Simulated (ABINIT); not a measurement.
# SnS2 (Berndtite-2T): one start, several treatments of the self-energy, part 2 of 2

How much does the gap of SnS2 (Berndtite-2T) depend on the approximation to the self-energy?

ABINIT 10.8.3; PBE and many-body steps on it, plane waves. Known limits of the many-body steps: not at the basis limit; exchange with frozen shells missing; no spin-orbit coupling; coarse k mesh.

So far. Step 5 (G0W0, Hybertsen-Louie plasmon pole): Against G0W0 in ABINIT (3×3×4 mesh, 213 bands, screening to 190.5 eV, Godby-Needs plasmon pole), the gap moves by −0.054 eV. Step 6 (G0W0, von der Linden-Horsch plasmon pole): Against G0W0 in ABINIT (3×3×4 mesh, 213 bands, screening to 190.5 eV, Godby-Needs plasmon pole), the gap moves by +0.070 eV.

The database entry behind the starting cell differs from later determinations by our own check (c about 0.5 % short), so it need not match the best structure at ambient conditions.

### 7. G0W0, Engel-Farid plasmon pole

Level of this step: G0W0 on PBE, plane waves, norm-conserving pseudopotentials (ABINIT).

The input, run.abi:

```
acell 3*1.0 Angstrom
rprim 
  3.639000000016 -0.000000000004 0.000000000000
  -1.819500000005 3.151466444388 0.000000000000
  0.000000000000 0.000000000000 5.868000000000
ntypat 2
znucl 50 16
natom 3
typat 1 2 2
xred 
  0.000000000000 0.000000000000 0.000000000000
  0.333333333333 0.666666666667 0.250000000000
  0.666666666667 0.333333333333 0.750000000000
pp_dirpath "pseudos"
pseudos "Sn.upf, S.upf"
ecut 32
ngkpt 3 3 4
nshiftk 1
shiftk 0 0 0
kptopt 1
chksymbreak 0
istwfk *1
occopt 1
irdwfk 1
optdriver 4
nband 213
gwcalctyp 0
ecutsigx 32
symsigma 1
nkptgw 2
kptgw 
  0.0000000000 0.0000000000 0.0000000000
  -0.3333333333 0.0000000000 0.2500000000
bdgw 
  11 15
  12 15
ecuteps 7
irdscr 1
ppmodel 4
indata_prefix "in"
outdata_prefix "out"
tmpdata_prefix "tmp"
```

Run with:

```bash
$ OMP_NUM_THREADS=1 mpirun -n 8 abinit run.abi > log
```

The program printed:

```text
.Version 10.8.3 of ABINIT. v10.8.2 released Aug 2026.

 Symmetries : space group P-3 m 1 (#164); Bravais hP (primitive hexag.)
[... echo of the input left out ...]
== DATASET  1 ==================================================================
-   mpi_nproc: 8, omp_nthreads: 1 (-1 if OMP is not activated)

--- !DatasetInfo
iteration_state: {dtset: 1, }
dimensions: {natom: 3, nkpt: 10, mband: 213, nsppol: 1, nspinor: 1, nspden: 1, mpw: 3959, }
cutoff_energies: {ecut:  32.0, pawecutdg:  -1.0, }
[...]
Band     E0 <VxcDFT>   SigX SigC(E0)      Z dSigC/dE  Sig(E)    E-E0       E
[...]
14   5.492 -12.269  -8.680  -3.517   0.806  -0.240 -12.211   0.058   5.550
       15   8.679 -10.888  -6.464  -4.315   0.813  -0.230 -10.800   0.089   8.768

== END DATASET(S) ==============================================================
================================================================================

 -outvars: echo values of variables after computation  --------
           etotal      0.0000000000E+00
            nband         213
             nkpt          10
          spgroup         164
 [... the other variables as echoed above ...]

 Calculation completed.
```

The job ended after 12 s (8 MPI ranks of Intel Xeon 6975P-C (Granite Rapids), shared host; peak memory 2.1 GiB; 93 s of CPU time).

This step gave:

| Property | Result |
| --- | --- |
| G0W0 gap on the points computed | 2.602 eV |
| starting gap on the mesh | 1.719 eV |
| k of the valence top | 0, 0, 0 |
| k of the conduction bottom | -0.3333, 0, 0.25 |
| least direct G0W0 gap on the computed points | 2.774 eV |

Against G0W0 in ABINIT (3×3×4 mesh, 213 bands, screening to 190.5 eV, Godby-Needs plasmon pole), the gap moves by +0.014 eV.

### 8. One-shot SEX

This step: one-shot SEX on PBE, plane waves, norm-conserving pseudopotentials.

Edit run.abi of step 7 so:

```diff
@@ -26,3 +26,3 @@
 nband 213
-gwcalctyp 0
+gwcalctyp 6
 ecutsigx 32
@@ -38,3 +38,2 @@
 irdscr 1
-ppmodel 4
 indata_prefix "in"
```

The program printed:

```text
.Version 10.8.3 of ABINIT. v10.8.2 released Aug 2026.

 Symmetries : space group P-3 m 1 (#164); Bravais hP (primitive hexag.)
[... echo of the input left out ...]
== DATASET  1 ==================================================================
-   mpi_nproc: 8, omp_nthreads: 1 (-1 if OMP is not activated)

--- !DatasetInfo
iteration_state: {dtset: 1, }
dimensions: {natom: 3, nkpt: 10, mband: 213, nsppol: 1, nspinor: 1, nspden: 1, mpw: 3959, }
cutoff_energies: {ecut:  32.0, pawecutdg:  -1.0, }
[...]
Band     E0 <VxcDFT>   SigX SigC(E0)      Z dSigC/dE  Sig(E)    E-E0       E
[...]
14   5.492 -12.269  -8.680   4.884   1.000   0.000  -3.797   8.473  13.964
       15   8.679 -10.888  -6.464   3.572   1.000   0.000  -2.892   7.997  16.675

== END DATASET(S) ==============================================================
================================================================================

 -outvars: echo values of variables after computation  --------
           etotal      0.0000000000E+00
            nband         213
             nkpt          10
          spgroup         164
 [... the other variables as echoed above ...]

 Calculation completed.
```

Wall time 2.5 s (8 MPI ranks); peak memory 0.19 GiB.

This step gave:

```
quasiparticle gap on the points computed              : 1.847 eV
starting gap on the mesh                              : 1.719 eV
k of the valence top                                  : 0, 0, 0
k of the conduction bottom                            : -0.3333, 0, 0.25
least direct quasiparticle gap on the computed points : 2.294 eV
```

Against G0W0 in ABINIT (3×3×4 mesh, 213 bands, screening to 190.5 eV, Godby-Needs plasmon pole), the gap moves by −0.741 eV.

### 9. One-shot COHSEX

This step: one-shot COHSEX on PBE, plane waves, norm-conserving pseudopotentials.

Edit run.abi of step 8 so:

```diff
@@ -26,3 +26,3 @@
 nband 213
-gwcalctyp 6
+gwcalctyp 7
 ecutsigx 32
```

The program printed:

```text
.Version 10.8.3 of ABINIT. v10.8.2 released Aug 2026.

 Symmetries : space group P-3 m 1 (#164); Bravais hP (primitive hexag.)
[... echo of the input left out ...]
== DATASET  1 ==================================================================
-   mpi_nproc: 8, omp_nthreads: 1 (-1 if OMP is not activated)

--- !DatasetInfo
iteration_state: {dtset: 1, }
dimensions: {natom: 3, nkpt: 10, mband: 213, nsppol: 1, nspinor: 1, nspden: 1, mpw: 3959, }
cutoff_energies: {ecut:  32.0, pawecutdg:  -1.0, }
[...]
Band     E0 <VxcDFT>   SigX SigC(E0)      Z dSigC/dE  Sig(E)    E-E0       E
[...]
14   5.492 -12.269  -8.680  -5.287   1.000   0.000 -13.968  -1.698   3.793
       15   8.679 -10.888  -6.464  -5.878   1.000   0.000 -12.342  -1.454   7.225

== END DATASET(S) ==============================================================
================================================================================

 -outvars: echo values of variables after computation  --------
           etotal      0.0000000000E+00
            nband         213
             nkpt          10
          spgroup         164
 [... the other variables as echoed above ...]

 Calculation completed.
```

Elapsed: 2.5 s, on 8 MPI ranks; peak memory 0.19 GiB.

Numbers from this step:

```yaml
quasiparticle_gap_on_the_points_computed: 3.17 eV
starting_gap_on_the_mesh: 1.719 eV
k_of_the_valence_top: 0, 0, 0
k_of_the_conduction_bottom: -0.3333, 0, 0.25
least_direct_quasiparticle_gap_on_the_computed_points: 3.308 eV
```

Against G0W0 in ABINIT (3×3×4 mesh, 213 bands, screening to 190.5 eV, Godby-Needs plasmon pole), the gap moves by +0.582 eV.

### 10. One-shot Hartree-Fock

This step: one-shot Hartree-Fock on PBE, plane waves, norm-conserving pseudopotentials.

Edit run.abi of step 9 so:

```diff
@@ -25,4 +25,4 @@
 optdriver 4
-nband 213
-gwcalctyp 7
+nband 17
+gwcalctyp 5
 ecutsigx 32
@@ -36,4 +36,4 @@
   12 15
-ecuteps 7
-irdscr 1
+ixc_sigma 40
+fftgw 31
 indata_prefix "in"
```

The program printed:

```text
.Version 10.8.3 of ABINIT. v10.8.2 released Aug 2026.

 Symmetries : space group P-3 m 1 (#164); Bravais hP (primitive hexag.)
[... echo of the input left out ...]
== DATASET  1 ==================================================================
-   mpi_nproc: 8, omp_nthreads: 1 (-1 if OMP is not activated)

--- !DatasetInfo
iteration_state: {dtset: 1, }
dimensions: {natom: 3, nkpt: 10, mband: 17, nsppol: 1, nspinor: 1, nspden: 1, mpw: 3959, }
cutoff_energies: {ecut:  32.0, pawecutdg:  -1.0, }
[...]
Band     E0 <VxcDFT>   SigX SigC(E0)      Z dSigC/dE  Sig(E)    E-E0       E
[...]
14   5.492 -12.269  -8.680   0.000   1.000   0.000  -8.680   3.589   9.080
       15   8.679 -10.888  -6.464   0.000   1.000   0.000  -6.464   4.424  13.103

== END DATASET(S) ==============================================================
================================================================================

 -outvars: echo values of variables after computation  --------
           etotal      0.0000000000E+00
            nband          17
             nkpt          10
          spgroup         164
 [... the other variables as echoed above ...]

 Calculation completed.
```

It took 2.4 s on 8 MPI ranks; peak memory 0.12 GiB.

This step gave:

```
quasiparticle gap on the points computed              : 7.497 eV
starting gap on the mesh                              : 1.719 eV
k of the valence top                                  : 0, 0, 0
k of the conduction bottom                            : -0.3333, 0, 0.25
least direct quasiparticle gap on the computed points : 7.897 eV
```

Against G0W0 in ABINIT (3×3×4 mesh, 213 bands, screening to 190.5 eV, Godby-Needs plasmon pole), the gap moves by +4.909 eV.

### 11. Screening, 3×3×4 mesh, 213 bands, screening to 190.5 eV

This step: RPA screening on PBE, plane waves, norm-conserving pseudopotentials.

Edit run.abi of step 10 so:

```diff
@@ -24,16 +24,11 @@
 irdwfk 1
-optdriver 4
-nband 17
-gwcalctyp 5
-ecutsigx 32
-symsigma 1
-nkptgw 2
-kptgw 
-  0.0000000000 0.0000000000 0.0000000000
-  -0.3333333333 0.0000000000 0.2500000000
-bdgw 
-  11 15
-  12 15
-ixc_sigma 40
-fftgw 31
+optdriver 3
+nband 213
+ecuteps 7
+inclvkb 2
+awtr 1
+symchi 1
+gwcalctyp 1
+nfreqre 0
+nfreqim 16
 indata_prefix "in"
```

The program printed:

```text
.Version 10.8.3 of ABINIT. v10.8.2 released Aug 2026.

 Symmetries : space group P-3 m 1 (#164); Bravais hP (primitive hexag.)
[... echo of the input left out ...]
== DATASET  1 ==================================================================
-   mpi_nproc: 8, omp_nthreads: 1 (-1 if OMP is not activated)

--- !DatasetInfo
iteration_state: {dtset: 1, }
dimensions: {natom: 3, nkpt: 10, mband: 213, nsppol: 1, nspinor: 1, nspden: 1, mpw: 3959, }
cutoff_energies: {ecut:  32.0, pawecutdg:  -1.0, }
electrons: {nelect:   2.60000000E+01, charge:   0.00000000E+00, occopt:   1.00000000E+00, tsmear:   1.00000000E-02, }

 SCREENING: Calculation of the susceptibility and dielectric matrices

 Based on a program developped by R.W. Godby, V. Olevano, G. Onida, and L. Reining.
 Incorporated in ABINIT by V. Olevano, G.-M. Rignanese, and M. Torrent.
.Using double precision arithmetic ; gwpc =  8

[... cell and pseudopotentials left out ...]
--------------------------------------------------------------------------------

 ==== K-mesh for the wavefunctions ====
 Number of points in the irreducible wedge :    10
[... list of points left out ...]
 Together with 12 symmetry operations and time-reversal symmetry
 yields    36 points in the full Brillouin Zone.

 ==== Q-mesh for the screening function ====
 Number of points in the irreducible wedge :    10
[... list of points left out ...]
 Together with 12 symmetry operations and time-reversal symmetry
 yields    36 points in the full Brillouin Zone.

 setmesh: FFT mesh size selected  =    24x   24x   45
          total number of points  =        25920

 vcoul_init : cutoff-mode = AUXILIARY_FUNCTION
 q-points for optical limit:   1
     1)      0.000010    0.000020    0.000030

- screening: taking advantage of time-reversal symmetry
- Maximum band index for partially occupied states nbvw = 13
- Remaining bands to be divided among processors   nbcw = 200
- Number of bands treated by each node ~25

 Number of electrons calculated from density =   26.0000; Expected =   26.0000
 average of density, n =  0.057252
 r_s =    1.6096
 omega_plasma =   23.0808 [eV]

 calculating chi0 at frequencies [eV] :
  1    0.000000E+00    0.000000E+00
  2    0.000000E+00    5.107465E+03
  3    0.000000E+00    9.547064E+02
[...]
16    0.000000E+00    7.755887E-01
 17    0.000000E+00    1.449759E-01

--------------------------------------------------------------------------------
  q-point number  1        q = ( 0.000000, 0.000000, 0.000000) [r.l.u.]
--------------------------------------------------------------------------------
[... chi0 elements left out ...]
  [... further frequencies ...]

 No. of calculated frequencies >  15, stop printing
 For q-point:  0.000010 0.000020 0.000030
  dielectric constant =  10.8647
  dielectric constant without local fields =  12.6455

  Average fulfillment of the sum rule on Im[epsilon] for q-point    1 :    101.92  [%]
[... wings left out ...]
  q-point number  2        q = ( 0.333333, 0.000000, 0.000000) [r.l.u.]
--------------------------------------------------------------------------------
[... chi0 elements left out ...]
  [... further frequencies ...]

 No. of calculated frequencies >  15, stop printing
  Average fulfillment of the sum rule on Im[epsilon] for q-point    2 :    109.10  [%]

 [... 8 further q-points ...]
```

Run time: 3.3 min. Hardware: 8 MPI ranks; peak memory 2.4 GiB; 26 min of CPU time.

Numbers from this step:

| Quantity | Value |
| --- | --- |
| ε∞ with local fields, on this mesh, along the program's q direction | 10.86 |
| the same without local fields | 12.65 |
| plasma frequency | 23.08 eV |
| plane waves in the screening matrix | 391 |

### 12. G0W0, analytic continuation

This step: G0W0 on PBE, plane waves, norm-conserving pseudopotentials.

Edit run.abi of step 11 so:

```diff
@@ -24,11 +24,18 @@
 irdwfk 1
-optdriver 3
+optdriver 4
 nband 213
+gwcalctyp 1
+ecutsigx 32
+symsigma 1
+nkptgw 2
+kptgw 
+  0.0000000000 0.0000000000 0.0000000000
+  -0.3333333333 0.0000000000 0.2500000000
+bdgw 
+  11 15
+  12 15
 ecuteps 7
-inclvkb 2
-awtr 1
-symchi 1
-gwcalctyp 1
-nfreqre 0
-nfreqim 16
+irdscr 1
+nomegasi 12
+omegasimax 25 eV
 indata_prefix "in"
```

The program printed:

```text
.Version 10.8.3 of ABINIT. v10.8.2 released Aug 2026.

 Symmetries : space group P-3 m 1 (#164); Bravais hP (primitive hexag.)
[... echo of the input left out ...]
== DATASET  1 ==================================================================
-   mpi_nproc: 8, omp_nthreads: 1 (-1 if OMP is not activated)

--- !DatasetInfo
iteration_state: {dtset: 1, }
dimensions: {natom: 3, nkpt: 10, mband: 213, nsppol: 1, nspinor: 1, nspden: 1, mpw: 3959, }
cutoff_energies: {ecut:  32.0, pawecutdg:  -1.0, }
[...]
Band     E0 <VxcDFT>   SigX SigC(E0)      Z dSigC/dE  Sig(E)    E-E0       E
[...]
15   4.047 -10.888  -6.464  -4.109   0.794  -0.259 -10.639   0.249   4.296
       15   0.000   0.000   0.000  -0.043  -0.017  -0.027  -0.040  -0.040  -0.040

== END DATASET(S) ==============================================================
================================================================================

 -outvars: echo values of variables after computation  --------
           etotal      0.0000000000E+00
            nband         213
             nkpt          10
          spgroup         164
 [... the other variables as echoed above ...]

 Calculation completed.
```

Wall time 19 s (8 MPI ranks); peak memory 2.7 GiB; 2.5 min of CPU time.

This step gave:

```yaml
g0w0_gap_on_the_points_computed: 2.474 eV
starting_gap_on_the_mesh: 1.719 eV
k_of_the_valence_top: 0, 0, 0
k_of_the_conduction_bottom: -0.3333, 0, 0.25
least_direct_g0w0_gap_on_the_computed_points: 2.621 eV
```

Against G0W0 in ABINIT (3×3×4 mesh, 213 bands, screening to 190.5 eV, Godby-Needs plasmon pole), the gap moves by −0.114 eV.

### 13. Side by side

Times are wall times on 8 MPI ranks of Intel Xeon 6975P-C (Granite Rapids), shared host, good to a factor of about two. A run's time includes the screening step that it read.

```
                                     run   mesh  bands  screening cutoff (eV)  DFT gap (eV)  gap on the mesh (eV)  direct (eV)  ε∞ used     time
          G0W0, Godby-Needs plasmon pole  3×3×4    213                  190.5         1.719                 2.588        2.803    10.86     62 s
      G0W0, Hybertsen-Louie plasmon pole  3×3×4    213                  190.5         1.719                 2.534        2.786    10.86     63 s
G0W0, von der Linden-Horsch plasmon pole  3×3×4    213                  190.5         1.719                 2.658        2.866    10.86     53 s
          G0W0, Engel-Farid plasmon pole  3×3×4    213                  190.5         1.719                 2.602        2.774    10.86     53 s
                            one-shot SEX  3×3×4    213                  190.5         1.719                 1.847        2.294    10.86     43 s
                         one-shot COHSEX  3×3×4    213                  190.5         1.719                 3.170        3.308    10.86     43 s
                   one-shot Hartree-Fock  3×3×4      -                      -         1.719                 7.497        7.897        -    2.4 s
             G0W0, analytic continuation  3×3×4    213                  190.5         1.719                 2.474        2.621    10.86  3.6 min
```

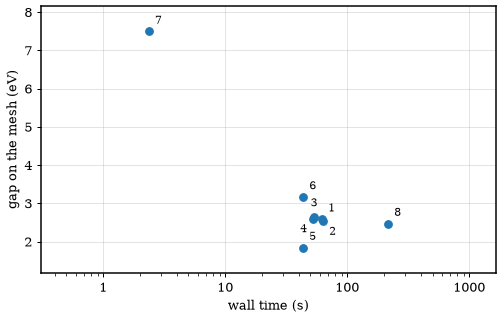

Result against wall time. Points are numbered: 1 G0W0, Godby-Needs plasmon ; 2 G0W0, Hybertsen-Louie plas; 3 G0W0, von der Linden-Horsc; 4 G0W0, Engel-Farid plasmon ; 5 one-shot SEX; 6 one-shot COHSEX; 7 one-shot Hartree-Fock; 8 G0W0, analytic continuatio.

### 14. What came out

| Item | Value |
| --- | --- |
| G0W0, Godby-Needs plasmon pole | 2.588 eV |
| G0W0, Hybertsen-Louie plasmon pole | 2.534 eV |
| G0W0, von der Linden-Horsch plasmon pole | 2.658 eV |
| G0W0, Engel-Farid plasmon pole | 2.602 eV |
| one-shot SEX | 1.847 eV |
| one-shot COHSEX | 3.170 eV |
| one-shot Hartree-Fock | 7.497 eV |
| G0W0, analytic continuation | 2.474 eV |
| known limits | not at the basis limit; exchange with frozen shells missing; no spin-orbit coupling; coarse k mesh |

G0W0, Hybertsen-Louie plasmon pole: −0.054 eV against G0W0, Godby-Needs plasmon pole. G0W0, von der Linden-Horsch plasmon pole: +0.070 eV against G0W0, Godby-Needs plasmon pole. G0W0, Engel-Farid plasmon pole: +0.014 eV against G0W0, Godby-Needs plasmon pole. One-shot SEX: −0.741 eV against G0W0, Godby-Needs plasmon pole. One-shot COHSEX: +0.582 eV against G0W0, Godby-Needs plasmon pole. One-shot Hartree-Fock: +4.909 eV against G0W0, Godby-Needs plasmon pole. G0W0, analytic continuation: −0.114 eV against G0W0, Godby-Needs plasmon pole. Bare exchange alone opens the gap to 7.50 eV; against G0W0, correlation takes back 4.91 eV. Static COHSEX lies above G0W0: it lacks the factor Z and overstates the Coulomb hole of the filled states. Bands and cutoff are finite, so the gap is not at the basis limit. The miss can reach some tenths of an eV and take either sign; the mesh is an error of its own. In the G0W0 runs levels were corrected at 2 k points alone, so a gap called «on the mesh» is the least over those, and an edge elsewhere would be missed. The 3×3×4 mesh is coarse for this cell, which bears on the long-range parts of exchange and screening. The norm-conserving file of at least one element keeps a d shell over frozen s and p shells of the same row. Exchange with those shells is missing from the self-energy, an error of 0.3 to 0.9 eV in cases checked, whose sign depends on which edge lies on those atoms. The many-body steps are scalar-relativistic: spin-orbit coupling is not in them.

[Paths, hosts, dates, memory and timing lines, banners, echoed tables and standing remarks are left out of the program output.]

[Logs are printed without paths, hosts, clocks, repeated set-up lines and the standing remarks that a program may print on its own settings, such as how far it seeks lower states.]

[Runs of the session that timed out or met a known fault of the program may be left out.]

[Hosts, paths, dates, database ids (printed as entryN), source tags and the programs' standing remarks are cut or masked in the printed files.]

[G0W0 gaps are taken among the corrected bands and points alone; a level outside them can change the order at an edge.]

[Where the unnamed code stands beside ABINIT at settings called matched, ABINIT's density can come from a denser mesh and the files from another edition; pairs whose starting gaps differed by over 0.03 eV were left out, so agreement reads better than it is.]
